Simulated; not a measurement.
**LiF (Fm-3m): V_F, q = +1**

Wanted: the geometry of V_F at charge +1 in LiF (Fm-3m), and the states that it brings. We take a cell of 54 host atoms with 1 F taken out.

Calculated with an electronic-structure code; plane-wave PAW DFT, PBEsol and HSE06; relaxation and single points of a defect supercell at fixed charge in a uniform background.

**1. The starting structure**

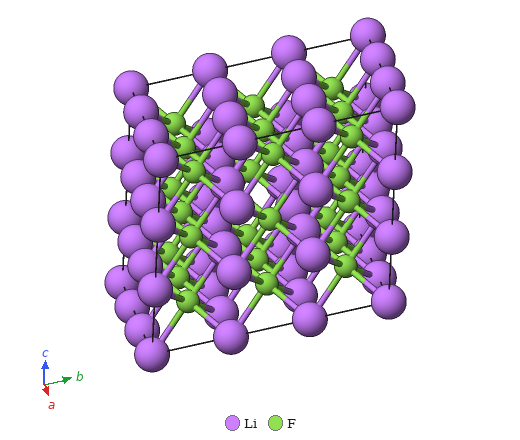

The cell as given, slightly off an axis (lithium purple, fluorine green). Bonds to atoms that aren't drawn are left out. Some periodic images of atoms are drawn too.

The cell holds 53 atoms: 27 Li and 26 F. Its edges and angles: a = 8.499 Å, b = 8.499 Å, c = 8.499 Å, α = 60.0°, β = 60.0°, γ = 60.0°. It derives from LiF (space group Fm-3m). Nearest the centre at fractional (0.500, 0.500, 0.500): Li28 at 2.00 Å, Li32 at 2.00 Å, Li44 at 2.00 Å, Li34 at 2.00 Å, Li50 at 2.00 Å, Li46 at 2.00 Å, F12 at 2.83 Å, F16 at 2.83 Å. The cell carries charge +1.

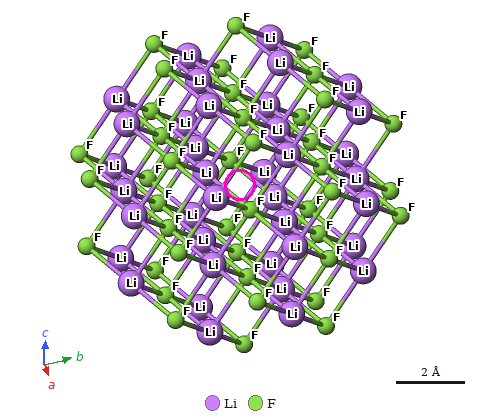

The atoms within 5 Å of the centre. A ring marks the centre wherever it is empty.

Structure file:

```xyz
53
Lattice="0.0000 6.0099 6.0099 6.0099 0.0000 6.0099 6.0099 6.0099 0.0000" Properties=species:S:1:pos:R:3 pbc="T T T"
Li    0.0000    0.0000    0.0000
F     2.0033    2.0033    2.0033
Li    2.0033    2.0033    0.0000
F     4.0066    4.0066    2.0033
Li    4.0066    4.0066    0.0000
F     6.0099    6.0099    2.0033
Li    2.0033    0.0000    2.0033
F     4.0066    2.0033    4.0066
Li    4.0066    2.0033    2.0033
F     6.0099    4.0066    4.0066
Li    6.0099    4.0066    2.0033
F     8.0132    6.0099    4.0066
Li    4.0066    0.0000    4.0066
F     6.0099    2.0033    6.0099
Li    6.0099    2.0033    4.0066
F     8.0132    4.0066    6.0099
Li    8.0132    4.0066    4.0066
F    10.0165    6.0099    6.0099
Li    0.0000    2.0033    2.0033
F     2.0033    4.0066    4.0066
Li    2.0033    4.0066    2.0033
F     4.0066    6.0099    4.0066
Li    4.0066    6.0099    2.0033
F     6.0099    8.0132    4.0066
Li    2.0033    2.0033    4.0066
F     4.0066    4.0066    6.0099
Li    4.0066    4.0066    4.0066
Li    6.0099    6.0099    4.0066
F     8.0132    8.0132    6.0099
Li    4.0066    2.0033    6.0099
F     6.0099    4.0066    8.0132
Li    6.0099    4.0066    6.0099
F     8.0132    6.0099    8.0132
Li    8.0132    6.0099    6.0099
F    10.0165    8.0132    8.0132
Li    0.0000    4.0066    4.0066
F     2.0033    6.0099    6.0099
Li    2.0033    6.0099    4.0066
F     4.0066    8.0132    6.0099
Li    4.0066    8.0132    4.0066
F     6.0099   10.0165    6.0099
Li    2.0033    4.0066    6.0099
F     4.0066    6.0099    8.0132
Li    4.0066    6.0099    6.0099
F     6.0099    8.0132    8.0132
Li    6.0099    8.0132    6.0099
F     8.0132   10.0165    8.0132
Li    4.0066    4.0066    8.0132
F     6.0099    6.0099   10.0165
Li    6.0099    6.0099    8.0132
F     8.0132    8.0132   10.0165
Li    8.0132    8.0132    8.0132
F    10.0165   10.0165   10.0165
```

The host's dielectric constants go in as inputs: 2.09 for the electrons alone, 9.46 with the ions, from a response run on this crystal (DFPT, PBEsol) at that run's own cell.

The cell's shortest repeat is 8.5 Å.

**2. Geometry, PBEsol**

Each atom starts 0.05 Å or so off its site in a random direction: a symmetric start keeps its symmetry, and would miss off-centre moves and Jahn–Teller distortions. Forces are taken at one point at (¼, ¼, ¼). The cell holds 1 electron fewer than the neutral one, with a uniform background that keeps it neutral on the whole.

The input, qp1.relax/input.yaml:

```yaml
crystal:
  lattice:
    - [0.0, 2.00329385, 2.00329385]
    - [2.00329385, 0.0, 2.00329385]
    - [2.00329385, 2.00329385, 0.0]
  atoms:
    - { symbol: Li, position: [0.0, 0.0, 0.0] }
    - { symbol: F, position: [0.5, 0.5, 0.5] }
  supercell: [3, 3, 3]
  defects: [{ vacancy: 27 }]
total_charge: 1
basis:
  ecutwfc: 420
  xc_grid: 2
hamiltonian:
  xc: pbesol
  pseudopotentials: { kind: paw, paw: { folder: soft_1 }, xc_functional: pbe }
kpoints:
  mp_grid: { grid: [1, 1, 1], shift: [0.25, 0.25, 0.25] }
scf:
  occupations: { method: fixed }
  max_iter: 60
output:
  forces: true
  charged_corrections:
    epsilon: 2.09
    static_epsilon: 9.46
    defect_position: [0.5, 0.5, 0.5]
relax:
  f_tol: 0.02
  max_steps: 60
  random_displacement: { amplitude: 0.05, seed: 1404 }
checkpoint:
  write: "../qp1.relax.run"
  compress: false
  write_wavefunctions: true
  write_every: 100000
```

Command:

```bash
dft run input.yaml --threads 4 --pin off --max-ram 14131MiB --backend cpu --events-out ev --progress --plain --runs-dir out
```

Numbers of over 12 decimals in the logs are rounded to 6 here.

Log:

```text
[... repeated set-up lines and file paths are left out, and long positions are rounded to six places ...]
Engine: dft, aarch64-unknown-linux-gnu
Pseudopotentials: kind: paw
Pseudopotential: Li, paw, valence charge 3, recommended cutoff 420 eV (normal), soft_1/Li.paw
Pseudopotential: F, paw, valence charge 7, recommended cutoff 420 eV (normal), soft_1/F.paw
Functional definition: PBEsol
  exchange = pbesol_x
  correlation = pbesol_c
Crystal: 53 atoms, lattice volume = 434.138 Å³
Basis set: ecut = 420 eV, 8441 PW (Γ), exchange–correlation on 120×120×120 points (8 copies of the dense FFT grid, shifted against one another)
Bands: 184, of which v1, the nominal top of the filled ones, is band 131 counted from 1 (130 counted from 0)
Symmetry: 1 space group operations
k-points: 1
Non-local potential: Li, projectors of the file, l = 0: 3, l = 1: 2, l = 2: 1
Non-local potential: F, projectors of the file, l = 0: 2, l = 1: 2, l = 2: 1
PAW form: soft (Blöchl's): semilocal exchange-correlation on the pseudo side does not see the compensation charge
PAW frozen core: F, regenerated for the run's functional, and the local potential with it (the file was generated under x = pbe(κ = 0.804, μ = 0.219515), c = pbe(β = 0.066725))
PAW one-centre angular grid: Li, 110 points (default); XC on 64 Gauss nodes
PAW one-centre angular grid: F, 110 points (default); XC on 64 Gauss nodes
Initial density: superposition of atomic densities (chi_scale 0.1, normalization cell, long waves kept (reshape's long-wave potential 0.32 eV rms))
Initial wavefunctions: pseudopotential atomic-orbital guess
Functional: x = pbesol(κ = 0.804, μ = 0.123457), c = pbesol(β = 0.046)
SCF iter   1: F=—  HF=-26375.215589 eV  |F-HF|=—  |Δ(HF+E_count)|=         —  Δρ=6.18e-2  dr2=9.17e0  ethr=3.10e-3  ⟨swp⟩=4.0  Hψ=555  notcnv=0  defer=50
preconditioner: auto → Resta (q_TF=auto, 2.508 Å⁻¹)  ε∞=2.7  [insulator: Δε(μ)=4.722 eV  Ē_g=19.431 eV  n_scr=112 (ndim 8)  ℏωp=25.7 eV  f_vac=0.000  ε∞_Penn≈2.7]
SCF iter   2: F=—  HF=-26377.062866 eV  |F-HF|=—  |Δ(HF+E_count)|=    1.85e0  Δρ=3.45e-2  dr2=3.03e0  ethr=3.10e-3  ⟨swp⟩=2.0  Hψ=197  notcnv=0  defer=48
SCF iter   3: F=—  HF=-26378.024908 eV  |F-HF|=—  |Δ(HF+E_count)|=   9.62e-1  Δρ=1.71e-2  dr2=6.69e-1  ethr=1.16e-3  ⟨swp⟩=2.0  Hψ=219  notcnv=0  defer=51
SCF iter   4: F=—  HF=-26377.883342 eV  |F-HF|=—  |Δ(HF+E_count)|=   1.42e-1  Δρ=2.15e-3  dr2=1.60e-2  ethr=2.55e-4  ⟨swp⟩=2.0  Hψ=238  notcnv=0  defer=51
SCF iter   5: F=—  HF=-26377.901987 eV  |F-HF|=—  |Δ(HF+E_count)|=   1.86e-2  Δρ=8.14e-4  dr2=1.91e-3  ethr=6.12e-6  ⟨swp⟩=3.0  Hψ=270  notcnv=0  defer=51
SCF iter   6: F=—  HF=-26377.902601 eV  |F-HF|=—  |Δ(HF+E_count)|=   6.14e-4  Δρ=3.38e-4  dr2=4.07e-4  ethr=7.28e-7  ⟨swp⟩=2.0  Hψ=284  notcnv=0  defer=51
SCF iter   7: F=—  HF=-26377.902832 eV  |F-HF|=—  |Δ(HF+E_count)|=   2.31e-4  Δρ=8.18e-5  dr2=5.05e-5  ethr=1.55e-7  ⟨swp⟩=2.0  Hψ=231  notcnv=0  defer=51
SCF iter   8: F=-26377.902917 eV  HF=-26377.902914 eV  |F-HF|=2.34e-6  |Δ(HF+E_count)|=   8.24e-5  Δρ=3.04e-5  dr2=3.94e-6  ethr=3.82e-9  ⟨swp⟩=4.0  Hψ=453  notcnv=0
SCF 1 converged in 8 iterations: F = -26377.902917 eV  dr2 = 3.94e-6
  greatest PAW one-centre occupation: 1.000 electrons in one spin orbital (limit 2), on the Li atom at site 47 (counted from 0), in its partial waves of l = 0
relax step   1: F+E_penalty+E_count = -26377.90291665 eV  Δ(F+E_penalty+E_count) = +0.000e0 eV  max|allowed force component| = 1.669e0 eV/Å  Δτ_max = 0.0000 Å  (8 SCF iters, dr2 threshold 1.00e-5 eV, accepted)
[... the SCF cycles and remarks between the steps are left out from here to the last step ...]
relax step   2: F+E_penalty+E_count = -26379.09108870 eV  Δ(F+E_penalty+E_count) = -1.188e0 eV  max|allowed force component| = 6.217e-1 eV/Å  Δτ_max = 0.1678 Å  (6 SCF iters, dr2 threshold 1.00e-4 eV, accepted)
relax step   3: F+E_penalty+E_count = -26379.37852377 eV  Δ(F+E_penalty+E_count) = -2.874e-1 eV  max|allowed force component| = 3.338e-2 eV/Å  Δτ_max = 0.0743 Å  (6 SCF iters, dr2 threshold 2.42e-5 eV, accepted)
SCF iter   1: F=—  HF=-26379.379780 eV  |F-HF|=—  |Δ(HF+E_count)|=         —  Δρ=1.19e-3  dr2=2.61e-3  ethr=1.01e-5  ⟨swp⟩=5.0  Hψ=333  notcnv=0  defer=51
SCF iter   2: F=—  HF=-26379.380554 eV  |F-HF|=—  |Δ(HF+E_count)|=   7.75e-4  Δρ=6.25e-4  dr2=8.04e-4  ethr=9.95e-7  ⟨swp⟩=1.0  Hψ=192  notcnv=0  defer=51
SCF iter   3: F=—  HF=-26379.380871 eV  |F-HF|=—  |Δ(HF+E_count)|=   3.17e-4  Δρ=1.02e-4  dr2=2.74e-5  ethr=3.07e-7  ⟨swp⟩=2.0  Hψ=263  notcnv=0  defer=44
SCF iter   4: F=—  HF=-26379.381053 eV  |F-HF|=—  |Δ(HF+E_count)|=   1.82e-4  Δρ=3.52e-5  dr2=2.85e-6  ethr=1.05e-8  ⟨swp⟩=3.0  Hψ=242  notcnv=0  defer=44
SCF iter   5: F=—  HF=-26379.381055 eV  |F-HF|=—  |Δ(HF+E_count)|=   1.26e-6  Δρ=8.03e-6  dr2=1.89e-7  ethr=1.09e-9  ⟨swp⟩=2.0  Hψ=218  notcnv=0  defer=44
SCF iter   6: F=-26379.381055 eV  HF=-26379.381055 eV  |F-HF|=1.62e-8  |Δ(HF+E_count)|=   1.58e-7  Δρ=3.23e-6  dr2=2.64e-8  ethr=3.82e-11  ⟨swp⟩=3.0  Hψ=450  notcnv=0
SCF 4 converged in 6 iterations: F = -26379.381055 eV  dr2 = 2.64e-8
relax step   4: F+E_penalty+E_count = -26379.38105474 eV  Δ(F+E_penalty+E_count) = -2.531e-3 eV  max|allowed force component| = 2.591e-3 eV/Å  Δτ_max = 0.0124 Å  (6 SCF iters, accepted)
NSCF: frozen V_eff on 1 k-points
the search or the solves at the SCF's close may have found levels that the self-consistency loop had missed (the run counts none). By its estimate they hold under 1e-12 electrons; where the run keeps them, the occupations were computed again with them
the band table was solved once a step of the walk had ended and its energy, with any forces and stress, was formed, with the checks that follow a solve (908 applications of the Hamiltonian). They found nothing against the state; [...]
SCF converged after 6 iterations
Free energy (F): -26379.381055 eV
Harris-Foulkes:  -26379.381055 eV  (|F-HF|=1.62e-8)
Internal energy: -26379.381055 eV  (E = F + TS)
E sigma→0 (E₀):  -26379.381055 eV
Fermi energy:    0.831022 eV
--- Per-component energies (eV) ---
  E_band       = -3135.483182
  E_kinetic    = 5615.948081
  E_local      = -17574.179536  (includes V_loc(G=0)·N_el)
  E_nonlocal   = 1750.988755
  E_hartree    = 6148.475440
  E_xc         = -2233.980593
  E_vxc        = -2885.881836  (∫ρ·V_xc dr)
  E_paw        = -5765.345000  (= ΣΔE_a)
  E_vpaw       = -2339.328072  (= ΣTr[D̂ρ^β])
  E_aug_tail   = 0.025859  (compensation charges beyond the density's cutoff)
  E_ewald      = -14322.417570
  E_core_change = 1.103509  (= ΣΔE_core)
  E_smearing   = -0.000000  (= −TS)
  E_closure    = 0.000000  (closes the sum)
  E_deformation_potential = 15.574763  (in the stress; not in F)
  Σ components = -26379.381055   (vs F -26379.381055, Δ=0.00e0)
--- Forces (eV/Å), atoms counted from 1 ---
  atom   1  Li     0.00036245    -0.00018145    -0.00048676
  atom   2  F      0.00012937     0.00013925     0.00064541
  [... 7 atoms left out ...]
  atom  10  F     -0.00014719     0.00123495     0.00181440
  [... 1 atom left out ...]
  atom  12  F      0.00003428    -0.00011010     0.00000830
  [... 11 atoms left out ...]
  atom  24  F      0.00006145     0.00118803    -0.00123187
  [... 3 atoms left out ...]
  atom  28  Li    -0.00047555    -0.00150630    -0.00008005
  [... 2 atoms left out ...]
  atom  31  F     -0.00004857    -0.00093739     0.00061482
  atom  32  Li    -0.00204662    -0.00017362    -0.00070464
  [... 1 atom left out ...]
  atom  34  Li    -0.00021357     0.00210845     0.00124453
  [... 9 atoms left out ...]
  atom  44  Li    -0.00055580    -0.00223622    -0.00061158
  [... 1 atom left out ...]
  atom  46  Li     0.00259127     0.00060424     0.00181546
  [... 3 atoms left out ...]
  atom  50  Li     0.00160186     0.00138605    -0.00052056
  [... 3 atoms left out ...]
  max |Σ_I F_I| component: 5.74e-6 eV/Å
--- Charged-cell corrections in eV (Makov–Payne, q = +1.000 e, ε = 9.460) ---
  F (periodic)     = -26379.381055  (uncorrected; the corrections below are reported, never added to it)
  E_corr1          = +0.290309  (monopole, q²α_M/2εL)
  F Makov-Payne    = -26379.090745  (F + E_corr1; no measured alignment; for a localised charge, not one spread in a band: unchecked)
  no potential alignment in this run, which stands beside a crystal: run the host's input off dft write-host-input, and read the two finished runs by dft place-levels (neither reads a slab, a wire or a sheet, whose cell leaves a vacuum)
--- Band table (eV) ---
  k-point 0: bands = ["-39.4175", "-39.4076", "-39.4062", "-39.4060", [... 176 left out ...] "18.3214", "18.4623", "18.4623", "18.8238"]
--- Relaxed structure (4 steps of the walk, 4 accepted, 0 SCFs on fresh bases) ---
  F+E_penalty+E_count = -26379.38105474 eV   max|allowed force component| = 2.591e-3 eV/Å
  atoms:
    - { symbol: Li, position: [0.000297, -0.000591, 0.000922] }
    - { symbol: F, position: [0.166599, 0.165726, 0.167288] }
    [... 7 atoms left out ...]
    - { symbol: F, position: [0.173841, 0.499388, 0.500974] }
    [... 1 atom left out ...]
    - { symbol: F, position: [0.173744, 0.499393, 0.827449] }
    [... 11 atoms left out ...]
    - { symbol: F, position: [0.500263, 0.172941, 0.827373] }
    [... 3 atoms left out ...]
    - { symbol: Li, position: [0.317013, 0.316086, 0.684188] }
    [... 2 atoms left out ...]
    - { symbol: F, position: [0.500263, 0.825871, 0.174462] }
    - { symbol: Li, position: [0.316954, 0.682654, 0.317723] }
    [... 1 atom left out ...]
    - { symbol: Li, position: [0.316984, 0.682695, 0.684188] }
    [... 9 atoms left out ...]
    - { symbol: Li, position: [0.683500, 0.316104, 0.317731] }
    [... 1 atom left out ...]
    - { symbol: Li, position: [0.683535, 0.316122, 0.684173] }
    [... 3 atoms left out ...]
    - { symbol: Li, position: [0.683557, 0.682682, 0.317640] }
    [... 3 atoms left out ...]
```

Elapsed: 16 s, on 4 threads of Arm Neoverse V1, shared host; peak memory 0.77 GiB.

Relaxation path:

```
step  energy less that of the first step (eV)  largest force component (eV/Å)
   1                                   0.0000                          1.6693
   2                                  -1.1882                          0.6217
   3                                  -1.4756                          0.0334
   4                                  -1.4781                          0.0026
```

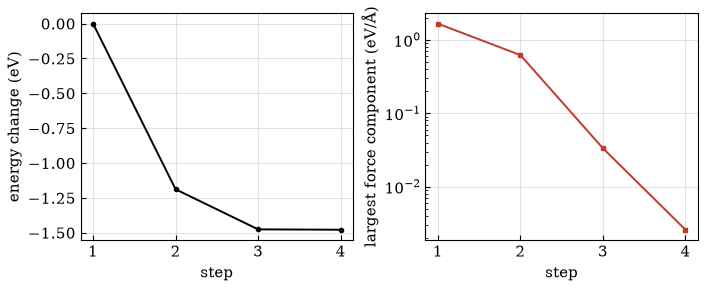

Energy and largest force along the relaxation.

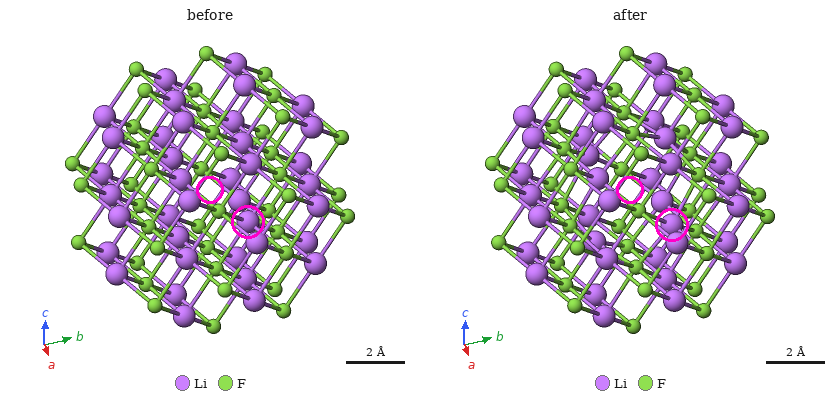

Before and after: the atoms that start within 5 Å of the centre. Li50, which moves most, is ringed if it is among them. A ring with no atom in it marks the empty centre.

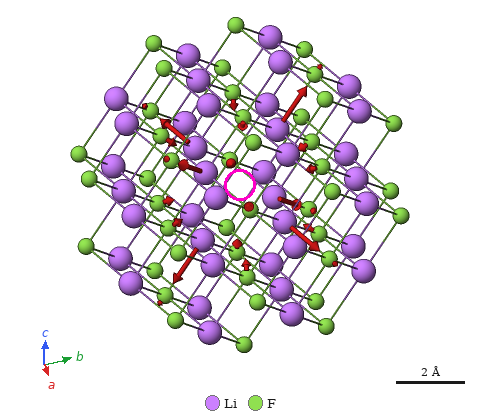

Displacements in the relaxation from the typed sites near the centre, exaggerated, the mean shift taken out; the longest in the cell stands for 0.20 Å. A ring marks the centre wherever it is empty.

The atoms that moved most (Å, from the sites as typed, ahead of the random displacement, the mean shift of all atoms taken out):

```
atom      dx      dy      dz  length
Li50   0.000   0.000   0.200   0.200
Li28   0.000   0.000  -0.200   0.200
Li34   0.200   0.000   0.000   0.200
Li32   0.000  -0.199   0.000   0.199
Li46   0.000   0.199   0.000   0.199
Li44  -0.199   0.000   0.000   0.199
 F29  -0.042  -0.042   0.000   0.059
 F33  -0.042   0.000  -0.042   0.059
```

The largest force component ends at 0.0026 eV/Å, within the tolerance of 0.02 eV/Å. The energy fell by 1.48 eV, counted from the randomly displaced start.

The atoms nearest to the centre after the run:

```
atom  distance (Å)
Li32         2.196
Li44         2.201
Li50         2.201
Li34         2.205
Li28         2.205
Li46         2.210
 F26         2.768
 F31         2.768
 F10         2.771
 F16         2.771
 F43         2.772
 F33         2.774
 F22         2.774
 F45         2.778
 F12         2.778
 F39         2.779
```

(Part 1 of 2 ends here.)

[Logs are printed without paths, hosts, clocks, repeated set-up lines and the standing remarks that a program may print on its own settings, such as how far it seeks lower states.]

[Hosts, paths, dates, database ids (printed as entryN), source tags and the programs' standing remarks are cut or masked in the printed files.]

[A defect's name tells the site on which it was built; relaxed atoms can leave that site.]

[For some hosts the program warned that the k-mesh of the response run may be too coarse for force constants and the static dielectric constant; such warnings are not shown here.]
